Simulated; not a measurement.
# BGePH (doublet): one geometry, many settings at a displaced geometry (v2)

What do other methods and options give for BGePH (doublet) at this geometry, and how long do they take?

Program: an electronic-structure code, Gaussian basis. Level of theory: the settings change from run to run. These are calculated values, not measurements.

18 further runs of the same task are left out: 13 that didn't finish, 5 set aside as unsound or not needed.

## (1) The geometry

The geometry is a PBE0/def2-TZVP stationary point (not a proven minimum) with its atoms shifted at random (size 0.100 Å). No spin-orbit coupling is included. The filled d shell of Ge may be among the frozen orbitals whatever the setting's name suggests; the logs give the count.

4 atoms, charge 0, spin multiplicity 2.

Atoms are counted from 1 here; the program's logs count them from 0.

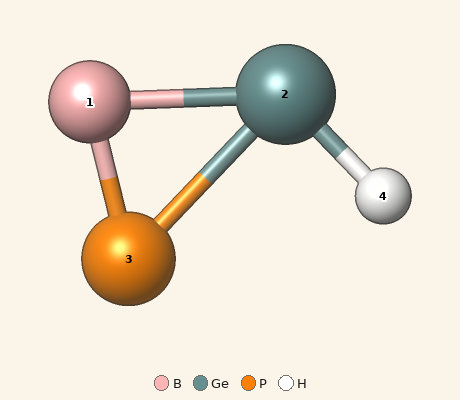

The geometry (boron pink, germanium teal, phosphorus orange, hydrogen white); atoms are numbered from 1 in the order of the file.

## (2) HF/cc-pVDZ

Input file in.yaml:

```yaml
crystal:
  periodic: [false, false, false]
  atoms:
    - {symbol: B, position_ang: [0.127479, -1.245098, -0.814317]}
    - {symbol: Ge, position_ang: [-0.037396, 0.043428, 0.789018]}
    - {symbol: P, position_ang: [0.039225, 0.283301, -1.594970]}
    - {symbol: H, position_ang: [0.122333, 1.519163, 0.884517]}
basis:
  gaussian: {orbitals: cc-pVDZ}
magnetization: {spin_polarized: false, initial_magnetization: 1}
hamiltonian: {xc: hf}
output: {orbitals: {seedname: orbitals}}
```

Run with:

```console
$ dft run in.yaml --threads 1 --pin off --events-out ev --progress --plain --max-ram 2393MiB
```

Standard output:

```text
Functional definition: HF
  name "HF"
  cite "Fock, Z. Phys. 61, 126 (1930) doi:10.1007/BF01340294"
  parent pbe
  exchange = exact_x
  correlation = 0
696 factors; integrals over basis functions are off by at most 1.1e-3 eV
mean field evaluation 1: about -66427.5283 eV, gradient 1.3e1 eV
mean field evaluation 2: about -66427.5686 eV, gradient 1.3e1 eV
mean field evaluation 4: about -66428.8410 eV, gradient 2.8e0 eV
mean field evaluation 8: about -66429.0315 eV, gradient 5.1e-1 eV
mean field evaluation 16: about -66350.5529 eV, gradient 2.7e2 eV
mean field evaluation 32: about -66422.5992 eV, gradient 7.2e0 eV
mean field evaluation 64: about -66428.3988 eV, gradient 8.1e0 eV
mean field -66429.03613502 eV, -2441.2220507439 hartree, gradient 2.4e-5 eV, S^2 0.750000; 0 other end points of the search recorded, 0 dependent functions left out
reference -66429.03613502 eV, -2441.2220507439 hartree; 27, 26 occupied and 37, 38 virtual orbitals, 696 factors
Total energy: -66429.03613502 eV, -2441.2220507439 hartree
```

Wall time 6 s (1 thread of Intel Xeon at 2.50GHz, shared host).

## (3) CCSD on UHF/cc-pVDZ

Edit in.yaml of step 2 so:

```diff
@@ -9,4 +9,3 @@
   gaussian: {orbitals: cc-pVDZ}
-magnetization: {spin_polarized: false, initial_magnetization: 1}
-hamiltonian: {xc: hf}
-output: {orbitals: {seedname: orbitals}}
+magnetization: {spin_polarized: true, initial_magnetization: 1}
+correlation: {method: ccsd, electrons: valence}
```

The command is unchanged.

Standard output:

```text
Functional definition: HF
  name "HF"
  cite "Fock, Z. Phys. 61, 126 (1930) doi:10.1007/BF01340294"
  parent pbe
  exchange = exact_x
  correlation = 0
696 factors; integrals over basis functions are off by at most 1.1e-3 eV
mean field evaluation 1: about -66427.5102 eV, gradient 1.0e1 eV
mean field evaluation 2: about -66427.5508 eV, gradient 1.0e1 eV
mean field evaluation 4: about -66428.9228 eV, gradient 2.7e0 eV
mean field evaluation 8: about -66429.1759 eV, gradient 5.7e-1 eV
mean field evaluation 16: about -66429.2296 eV, gradient 3.8e-5 eV
mean field evaluation 32: about -66429.2281 eV, gradient 8.9e-2 eV
mean field evaluation 64: about -66429.2275 eV, gradient 1.8e-1 eV
mean field evaluation 96: about -66427.2633 eV, gradient 1.8e-1 eV
mean field evaluation 128: about -66427.0827 eV, gradient 3.6e-1 eV
mean field evaluation 160: about -66426.6044 eV, gradient 5.7e-1 eV
mean field evaluation 192: about -66427.2207 eV, gradient 1.9e-1 eV
mean field -66429.22959691 eV, -2441.2291603374 hartree, gradient 3.7e-6 eV, S^2 0.966746; 8 other end points of the search recorded, 0 dependent functions left out
determinant -66429.22959691 eV, -2441.2291603374 hartree, with singles and doubles -66437.63590265 eV, -2441.5380863753 hartree
determinant -66427.27392026 eV, -2441.1572905462 hartree, with singles and doubles -66435.62318976 eV, -2441.4641205408 hartree
determinant -66427.09847678 eV, -2441.1508431170 hartree, with singles and doubles -66435.04367250 eV, -2441.4428236742 hartree
determinant -66426.63231280 eV, -2441.1337119070 hartree, with singles and doubles -66434.90169898 eV, -2441.4376062439 hartree
15 core orbitals not correlated: weight in the atoms' cores, before any rotation towards them, 1.000 or more for the frozen orbitals, at most 0.000 for the correlated occupied ones
reference -66429.22959691 eV, -2441.2291603374 hartree; 12, 11 occupied and 37, 38 virtual orbitals, 696 factors
second order -7.47621191 eV of doubles, -0.00000000 eV of singles
cycle   1  -8.40662409 eV  change   -3.2e-4 eV  update   3.5e-3
cycle   2  -8.40842555 eV  change   -1.8e-3 eV  update   2.5e-3
cycle   3  -8.40816741 eV  change    2.6e-4 eV  update   1.4e-3
cycle   4  -8.40853788 eV  change   -3.7e-4 eV  update   7.0e-4
cycle   5  -8.40994338 eV  change   -1.4e-3 eV  update   2.7e-4
cycle   6  -8.41028561 eV  change   -3.4e-4 eV  update   1.5e-4
cycle   7  -8.41017050 eV  change    1.2e-4 eV  update   9.1e-5
cycle   8  -8.41012961 eV  change    4.1e-5 eV  update   4.5e-5
cycle   9  -8.41011390 eV  change    1.6e-5 eV  update   2.7e-5
Total energy: -66437.63971081 eV, -2441.5382263228 hartree
```

It took 48 s on 1 thread of Intel Xeon at 2.50GHz, shared host.

From the report: ⟨S²⟩ of the determinant 0.967 (pure doublet: 0.75); correlation -8.4101 eV; T1 0.034; largest double amplitude 0.07.

## (4) CISD/cc-pVDZ

Edit in.yaml of step 3 so:

```diff
@@ -9,3 +9,4 @@
   gaussian: {orbitals: cc-pVDZ}
-magnetization: {spin_polarized: true, initial_magnetization: 1}
-correlation: {method: ccsd, electrons: valence}
+magnetization: {spin_polarized: false, initial_magnetization: 1}
+correlation: {active_space: {ras: {orbitals: [6, 1, 37], electrons: 13, max_holes: 2, max_particles: 2}, fixed_orbitals: true}}
+scf: {lower_state_search: off}
```

The command is unchanged.

Standard output:

```text
Functional definition: HF
  name "HF"
  cite "Fock, Z. Phys. 61, 126 (1930) doi:10.1007/BF01340294"
  parent pbe
  exchange = exact_x
  correlation = 0
these checks for a lower state are left out or cut short: stability, starts, cluster_reference, orbital_swaps, neighbouring_geometries, increment
696 factors; integrals over basis functions are off by at most 1.1e-3 eV
mean field evaluation 1: about -66427.5283 eV, gradient 1.3e1 eV
mean field evaluation 2: about -66427.5686 eV, gradient 1.3e1 eV
mean field evaluation 4: about -66428.8410 eV, gradient 2.8e0 eV
mean field evaluation 8: about -66429.0315 eV, gradient 5.1e-1 eV
mean field evaluation 16: about -66429.0361 eV, gradient 3.0e-6 eV
mean field -66429.03613502 eV, -2441.2220507439 hartree, gradient 2.9e-6 eV, S^2 0.750000; 0 other end points of the search recorded, 0 dependent functions left out
reference -66429.03613502 eV, -2441.2220507439 hartree; 27, 26 occupied and 37, 38 virtual orbitals, 696 factors
state -66436.14754670 eV, -2441.4833903031 hartree
Total energy: -66436.14754670 eV, -2441.4833903031 hartree
Checks for a lower state left out: stability, starts, cluster_reference, orbital_swaps, neighbouring_geometries, increment
```

It took 17 s on 1 thread of Intel Xeon at 2.50GHz, shared host.

From the report: 128,582 determinants.

## (5) CCSDT(Q)/B on UHF/STO-3G

Input file in.yaml:

```yaml
crystal:
  periodic: [false, false, false]
  atoms:
    - {symbol: B, position_ang: [0.127479, -1.245098, -0.814317]}
    - {symbol: Ge, position_ang: [-0.037396, 0.043428, 0.789018]}
    - {symbol: P, position_ang: [0.039225, 0.283301, -1.594970]}
    - {symbol: H, position_ang: [0.122333, 1.519163, 0.884517]}
basis:
  gaussian: {orbitals: STO-3G}
magnetization: {spin_polarized: true, initial_magnetization: 1}
hamiltonian: {pseudopotentials: {relativity: none}}
correlation: {method: ccsdt_q_b, electrons: outside_noble_gas}
accuracy: high
```

Launched as before.

Standard output:

```text
Functional definition: HF
  name "HF"
  cite "Fock, Z. Phys. 61, 126 (1930) doi:10.1007/BF01340294"
  parent pbe
  exchange = exact_x
  correlation = 0
538 factors; integrals over basis functions are off by at most 3.6e-9 eV
mean field evaluation 1: about -65671.7567 eV, gradient 8.2e0 eV
mean field evaluation 2: about -65671.7921 eV, gradient 8.2e0 eV
mean field evaluation 4: about -65673.0071 eV, gradient 3.1e0 eV
mean field evaluation 8: about -65673.4329 eV, gradient 7.1e-1 eV
mean field evaluation 16: about -65673.5822 eV, gradient 9.0e-5 eV
mean field evaluation 32: about -65673.4103 eV, gradient 9.8e-1 eV
mean field evaluation 64: about -65666.9433 eV, gradient 1.2e1 eV
mean field evaluation 96: about -65673.5822 eV, gradient 2.3e-4 eV
mean field evaluation 128: about -65671.3779 eV, gradient 2.2e0 eV
mean field evaluation 160: about -65669.9285 eV, gradient 1.7e0 eV
mean field evaluation 192: about -65671.6109 eV, gradient 7.2e-4 eV
mean field -65673.58220365 eV, -2413.4596308314 hartree, gradient 2.1e-8 eV, S^2 1.185394; 5 other end points of the search recorded, 0 dependent functions left out
determinant -65673.58220365 eV, -2413.4596308314 hartree, with singles and doubles -65677.60551121 eV, -2413.6074846569 hartree
determinant -65672.97985277 eV, -2413.4374948448 hartree, with singles and doubles -65676.31778720 eV, -2413.5601616725 hartree
determinant -65671.61927936 eV, -2413.3874946942 hartree, with singles and doubles -65675.02810657 eV, -2413.5127667836 hartree
determinant -65671.61085324 eV, -2413.3871850401 hartree, with singles and doubles -65675.60856550 eV, -2413.5340982559 hartree
20 core orbitals not correlated, not the lowest: weight in the atoms' cores, before any rotation towards them, 0.788 or more for the frozen orbitals, at most 0.195 for the correlated occupied ones
reference -65673.58220365 eV, -2413.4596308314 hartree; 7, 6 occupied and 6, 7 virtual orbitals, 538 factors
second order -2.96736659 eV of doubles, -0.00000000 eV of singles
cycle   1  -3.32023520 eV  change   -3.5e-1 eV  update   1.2e-1
cycle   2  -3.78335887 eV  change   -4.6e-1 eV  update   7.3e-2
cycle   3  -4.16765199 eV  change   -3.8e-1 eV  update   5.4e-2
cycle   4  -4.21339485 eV  change   -4.6e-2 eV  update   2.7e-2
cycle   5  -4.25181078 eV  change   -3.8e-2 eV  update   1.4e-2
cycle   6  -4.27650677 eV  change   -2.5e-2 eV  update   7.9e-3
cycle   7  -4.27524078 eV  change    1.3e-3 eV  update   4.1e-3
cycle   8  -4.27732426 eV  change   -2.1e-3 eV  update   2.5e-3
cycle   9  -4.28051142 eV  change   -3.2e-3 eV  update   1.5e-3
cycle  10  -4.27902012 eV  change    1.5e-3 eV  update   1.0e-3
cycle  11  -4.27957887 eV  change   -5.6e-4 eV  update   7.2e-4
cycle  12  -4.27916028 eV  change    4.2e-4 eV  update   5.0e-4
cycle  13  -4.27965908 eV  change   -5.0e-4 eV  update   3.7e-4
cycle  14  -4.28018363 eV  change   -5.2e-4 eV  update   2.7e-4
cycle  15  -4.28027043 eV  change   -8.7e-5 eV  update   1.9e-4
cycle  16  -4.28017062 eV  change    1.0e-4 eV  update   1.3e-4
cycle  17  -4.28008356 eV  change    8.7e-5 eV  update   8.4e-5
cycle  18  -4.28010987 eV  change   -2.6e-5 eV  update   5.5e-5
cycle  19  -4.28011861 eV  change   -8.7e-6 eV  update   3.3e-5
cycle  20  -4.28009365 eV  change    2.5e-5 eV  update   2.1e-5
cycle  21  -4.28007224 eV  change    2.1e-5 eV  update   1.2e-5
cycle  22  -4.28005669 eV  change    1.6e-5 eV  update   8.4e-6
cycle  23  -4.28005490 eV  change    1.8e-6 eV  update   5.4e-6
cycle  24  -4.28005785 eV  change   -2.9e-6 eV  update   3.3e-6
cycle  25  -4.28005715 eV  change    7.0e-7 eV  update   2.1e-6
cycle  26  -4.28005644 eV  change    7.1e-7 eV  update   1.5e-6
cycle  27  -4.28005564 eV  change    8.0e-7 eV  update   9.3e-7
cycle  28  -4.28005486 eV  change    7.8e-7 eV  update   5.9e-7
cycle  29  -4.28005471 eV  change    1.5e-7 eV  update   4.1e-7
cycle  30  -4.28005453 eV  change    1.8e-7 eV  update   2.6e-7
cycle  31  -4.28005463 eV  change   -9.2e-8 eV  update   1.5e-7
cycle  32  -4.28005465 eV  change   -2.4e-8 eV  update   9.3e-8
cycle  33  -4.28005467 eV  change   -2.1e-8 eV  update   6.4e-8
cycle  34  -4.28005405 eV  change    6.2e-7 eV  update   1.4e-7
cycle  35  -4.28005390 eV  change    1.5e-7 eV  update   7.1e-8
cycle  36  -4.28005375 eV  change    1.5e-7 eV  update   4.1e-8
cycle  37  -4.28005372 eV  change    3.6e-8 eV  update   2.2e-8
cycle  38  -4.28005370 eV  change    1.6e-8 eV  update   1.0e-8
cycle  39  -4.28005369 eV  change    1.2e-8 eV  update   5.4e-9
cycle  40  -4.28005368 eV  change    6.3e-9 eV  update   3.1e-9
cycle  41  -4.28005368 eV  change    2.2e-9 eV  update   2.0e-9
cycle  42  -4.28005368 eV  change  -2.4e-10 eV  update   1.3e-9
cycle  43  -4.28005368 eV  change  -7.0e-10 eV  update  7.7e-10
cycle  44  -4.28005368 eV  change  -7.7e-10 eV  update  4.4e-10
perturbative correction -0.02848099 eV, -0.0010466570 hartree
Total energy: -65677.89073832 eV, -2413.6179665601 hartree
```

Run time: 19 s. Hardware: 1 thread of Intel Xeon at 2.50GHz, shared host.

From the report: ⟨S²⟩ of the determinant 1.185 (pure doublet: 0.75); correlation -4.3085 eV; T1 0.070; largest double amplitude 0.12.

## (6) BCCD(T) on ROHF/cc-pVDZ

Input file in.yaml:

```yaml
crystal:
  periodic: [false, false, false]
  atoms:
    - {symbol: B, position_ang: [0.127479, -1.245098, -0.814317]}
    - {symbol: Ge, position_ang: [-0.037396, 0.043428, 0.789018]}
    - {symbol: P, position_ang: [0.039225, 0.283301, -1.594970]}
    - {symbol: H, position_ang: [0.122333, 1.519163, 0.884517]}
basis:
  gaussian: {orbitals: cc-pVDZ}
magnetization: {spin_polarized: false, initial_magnetization: 1}
correlation: {method: bccd_t, electrons: outside_noble_gas}
accuracy: high
output: {forces: true}
```

Launched as before.

Standard output:

```text
Functional definition: HF
  name "HF"
  cite "Fock, Z. Phys. 61, 126 (1930) doi:10.1007/BF01340294"
  parent pbe
  exchange = exact_x
  correlation = 0
1389 factors; integrals over basis functions are off by at most 4.4e-9 eV
mean field evaluation 1: about -66427.5184 eV, gradient 1.3e1 eV
mean field evaluation 2: about -66427.5702 eV, gradient 1.3e1 eV
mean field evaluation 4: about -66428.8412 eV, gradient 2.8e0 eV
mean field evaluation 8: about -66429.0316 eV, gradient 5.1e-1 eV
mean field evaluation 16: about -66429.0363 eV, gradient 1.4e-8 eV
mean field evaluation 32: about -66423.7753 eV, gradient 2.3e1 eV
mean field evaluation 64: about -66422.3704 eV, gradient 9.9e0 eV
mean field evaluation 96: about -66425.9501 eV, gradient 6.2e0 eV
mean field evaluation 128: about -66426.4738 eV, gradient 9.0e-3 eV
mean field evaluation 160: about -66425.2582 eV, gradient 4.0e0 eV
mean field evaluation 192: about -66427.1357 eV, gradient 8.6e0 eV
mean field -66429.03627725 eV, -2441.2220559710 hartree, gradient 2.0e-8 eV, S^2 0.750000; 3 other end points of the search recorded, 0 dependent functions left out
mean field evaluation 224: about -66429.2278 eV, gradient 2.2e-1 eV
determinant -66429.03627725 eV, -2441.2220559710 hartree, with singles and doubles -66437.11223064 eV, -2441.5188417841 hartree
determinant -66426.57370913 eV, -2441.1315582617 hartree, with singles and doubles -66435.33953952 eV, -2441.4536965869 hartree
determinant -66426.47382066 eV, -2441.1278874283 hartree, with singles and doubles -66434.42532118 eV, -2441.4200996827 hartree
20 core orbitals not correlated: weight in the atoms' cores, before any rotation towards them, 0.999 or more for the frozen orbitals, at most 0.000 for the correlated occupied ones
reference -66429.03627725 eV, -2441.2220559710 hartree; 7, 6 occupied and 37, 38 virtual orbitals, 1389 factors
second order -7.22650916 eV of doubles, -0.05028888 eV of singles
cycle   1  -8.05134112 eV  change    2.5e-2 eV  update   1.9e-2
cycle   2  -8.05841051 eV  change   -7.1e-3 eV  update   8.0e-3
cycle   3  -8.05794583 eV  change    4.6e-4 eV  update   5.5e-3
cycle   4  -8.05282364 eV  change    5.1e-3 eV  update   3.9e-3
cycle   5  -8.05448377 eV  change   -1.7e-3 eV  update   2.1e-3
cycle   6  -8.05473468 eV  change   -2.5e-4 eV  update   9.7e-4
cycle   7  -8.05440772 eV  change    3.3e-4 eV  update   5.8e-4
cycle   8  -8.05462144 eV  change   -2.1e-4 eV  update   3.6e-4
cycle   9  -8.05457402 eV  change    4.7e-5 eV  update   2.1e-4
cycle  10  -8.05455329 eV  change    2.1e-5 eV  update   1.1e-4
cycle  11  -8.05458556 eV  change   -3.2e-5 eV  update   6.5e-5
cycle  12  -8.05457744 eV  change    8.1e-6 eV  update   3.6e-5
cycle  13  -8.05457766 eV  change   -2.2e-7 eV  update   1.7e-5
cycle  14  -8.05457840 eV  change   -7.4e-7 eV  update   7.9e-6
cycle  15  -8.05457794 eV  change    4.6e-7 eV  update   4.4e-6
cycle  16  -8.05457913 eV  change   -1.2e-6 eV  update   2.2e-6
cycle  17  -8.05457916 eV  change   -3.4e-8 eV  update   1.2e-6
cycle  18  -8.05457884 eV  change    3.2e-7 eV  update   7.0e-7
cycle  19  -8.05457902 eV  change   -1.8e-7 eV  update   4.0e-7
cycle  20  -8.05457891 eV  change    1.1e-7 eV  update   2.2e-7
cycle  21  -8.05457891 eV  change   -1.1e-9 eV  update   1.3e-7
cycle  22  -8.05457898 eV  change   -7.1e-8 eV  update   9.8e-8
cycle  23  -8.05457895 eV  change    3.7e-8 eV  update   6.3e-8
cycle  24  -8.05457896 eV  change   -1.6e-8 eV  update   5.0e-8
cycle  25  -8.05457890 eV  change    6.2e-8 eV  update   1.4e-7
cycle  26  -8.05457888 eV  change    2.3e-8 eV  update   5.9e-8
cycle  27  -8.05457887 eV  change    8.0e-9 eV  update   3.4e-8
cycle  28  -8.05457886 eV  change    6.3e-9 eV  update   2.4e-8
cycle  29  -8.05457886 eV  change    5.0e-9 eV  update   1.6e-8
cycle  30  -8.05457886 eV  change  -3.8e-10 eV  update   8.7e-9
cycle  31  -8.05457886 eV  change   4.8e-10 eV  update   4.1e-9
cycle  32  -8.05457886 eV  change   1.9e-10 eV  update   2.1e-9
cycle  33  -8.05457886 eV  change   3.6e-10 eV  update   1.2e-9
perturbative correction -0.51955827 eV, -0.0190934142 hartree
the calculation of the forces begins
Total energy: -66437.61041438 eV, -2441.5371496987 hartree
Atom 0 at     0.127479    -1.245098    -0.814317 Å, force    -0.001458    -1.709822     0.752060 eV/Å
Atom 1 at    -0.037396     0.043428     0.789018 Å, force    -0.056895    -1.568258     0.541994 eV/Å
Atom 2 at     0.039225     0.283301    -1.594970 Å, force    -0.010492     1.693455    -1.403313 eV/Å
Atom 3 at     0.122333     1.519163     0.884517 Å, force     0.068845     1.584625     0.109258 eV/Å
Dipole moment:    -0.021465     0.212798     0.212538 e Å
```

It took 95 s on 1 thread of Intel Xeon at 2.50GHz, shared host; peak memory 0.52 GiB.

From the report: correlation -8.5741 eV; largest double amplitude 0.07.

## (7) BCCD(T)/cc-pVDZ

Edit in.yaml of step 6 so:

```diff
@@ -9,5 +9,4 @@
   gaussian: {orbitals: cc-pVDZ}
-magnetization: {spin_polarized: false, initial_magnetization: 1}
-correlation: {method: bccd_t, electrons: outside_noble_gas}
-accuracy: high
-output: {forces: true}
+magnetization: {spin_polarized: true, initial_magnetization: 1}
+hamiltonian: {xc: {name: r2SCAN}}
+correlation: {method: bccd_t, electrons: outside_noble_gas, diis_vectors: 2}
```

Launched as before.

Standard output:

```text
Functional definition: r2SCAN
  name "r2SCAN"
  cite "Furness, Kaplan, Ning, Perdew & Sun, J. Phys. Chem. Lett. 11, 8208 (2020) doi:10.1021/acs.jpclett.0c02405"
  cite "Furness, Kaplan, Ning, Perdew & Sun, J. Phys. Chem. Lett. 11, 9248 (2020) doi:10.1021/acs.jpclett.0c03077"
  parent r2scan
  parameter k0 = 0.174
  parameter k1 = 0.065
  parameter a1 = 4.9479
  exchange = r2scan_x(k0 = k0, k1 = k1, a1 = a1)
  correlation = r2scan_c
696 factors; integrals over basis functions are off by at most 1.1e-3 eV
mean field evaluation 1: about -66490.4667 eV, gradient 2.2e1 eV
mean field evaluation 2: about -66490.4670 eV, gradient 2.2e1 eV
mean field evaluation 4: about -66493.0303 eV, gradient 1.0e1 eV
mean field evaluation 8: about -66494.1794 eV, gradient 3.7e-1 eV
mean field evaluation 16: about -66494.1828 eV, gradient 2.0e-3 eV
mean field evaluation 32: about -66494.1653 eV, gradient 6.0e-1 eV
mean field evaluation 64: about -66493.8850 eV, gradient 3.9e0 eV
mean field -66494.18275592 eV, -2443.6161449040 hartree, gradient 2.5e-6 eV, S^2 0.770217; 4 other end points of the search recorded, 0 dependent functions left out
20 core orbitals not correlated: weight in the atoms' cores, before any rotation towards them, 0.999 or more for the frozen orbitals, at most 0.000 for the correlated occupied ones
reference -66428.48169798 eV, -2441.2016755587 hartree; 7, 6 occupied and 37, 38 virtual orbitals, 696 factors
second order -7.71459536 eV of doubles, -0.30949214 eV of singles
cycle   1  -7.95484086 eV  change    6.3e-2 eV  update   1.1e-1
cycle   2  -8.24355615 eV  change   -2.9e-1 eV  update   3.9e-2
cycle   3  -8.33391996 eV  change   -9.0e-2 eV  update   1.8e-2
cycle   4  -8.33571466 eV  change   -1.8e-3 eV  update   8.5e-3
cycle   5  -8.35148475 eV  change   -1.6e-2 eV  update   5.4e-3
cycle   6  -8.34872178 eV  change    2.8e-3 eV  update   3.5e-3
cycle   7  -8.34878400 eV  change   -6.2e-5 eV  update   2.2e-3
cycle   8  -8.34704774 eV  change    1.7e-3 eV  update   1.4e-3
cycle   9  -8.34656377 eV  change    4.8e-4 eV  update   8.1e-4
cycle  10  -8.34624222 eV  change    3.2e-4 eV  update   5.1e-4
cycle  11  -8.34605277 eV  change    1.9e-4 eV  update   3.4e-4
cycle  12  -8.34594261 eV  change    1.1e-4 eV  update   2.3e-4
cycle  13  -8.34591528 eV  change    2.7e-5 eV  update   1.7e-4
cycle  14  -8.34586373 eV  change    5.2e-5 eV  update   1.3e-4
cycle  15  -8.34587614 eV  change   -1.2e-5 eV  update   9.0e-5
cycle  16  -8.34586511 eV  change    1.1e-5 eV  update   6.7e-5
cycle  17  -8.34587892 eV  change   -1.4e-5 eV  update   4.8e-5
cycle  18  -8.34588009 eV  change   -1.2e-6 eV  update   3.5e-5
cycle  19  -8.34588864 eV  change   -8.6e-6 eV  update   2.6e-5
cycle  20  -8.34588980 eV  change   -1.2e-6 eV  update   1.9e-5
cycle  21  -8.34589383 eV  change   -4.0e-6 eV  update   1.4e-5
perturbative correction -0.51972650 eV, -0.0190995967 hartree
Total energy: -66437.34731831 eV, -2441.5274810965 hartree
```

Run time: 28 s. Hardware: 1 thread of Intel Xeon at 2.50GHz, shared host.

From the report: ⟨S²⟩ of the determinant 0.770 (pure doublet: 0.75); correlation -8.8656 eV; largest double amplitude 0.07.

(Part 1 of 2 ends here.)
